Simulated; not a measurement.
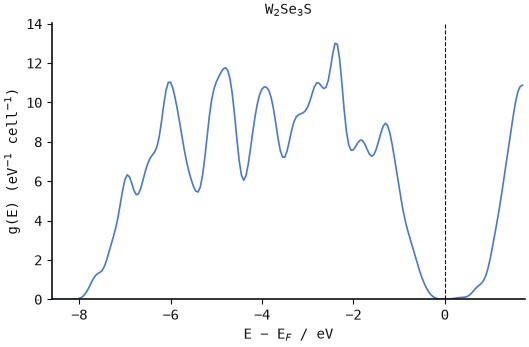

Density of states. Energies are counted from the Fermi level. The curve is built from the levels of the k mesh with Gaussians 0.3 eV wide, which also blur the band edges.

System: W₂Se₃S, space group P3m1 (No. 156), 12 atoms in the cell.

DFT, r2SCAN+rVV10, plane waves, PAW, no spin polarisation, 12×12×2 k mesh.

Metal or insulator, going by the density of states?

There is a gap; over the k points computed it is 0.68 eV (indirect; the smallest direct gap is 0.80 eV).

How wide is the upper valence band?

The upper group of valence states starts about 7.4 eV under the valence-band top (which lies at −0.3 eV on this axis), with a gap beneath it; it holds about 56 electrons a cell.

Spin-orbit coupling is left out, which matters for W.

The r2SCAN+rVV10 single point behind this (12 atoms in its input) took 1.9 min of wall time on 4 threads of Arm Neoverse V1, with a peak memory of 2.3 GiB. The host was shared with other jobs. The program was a development build.
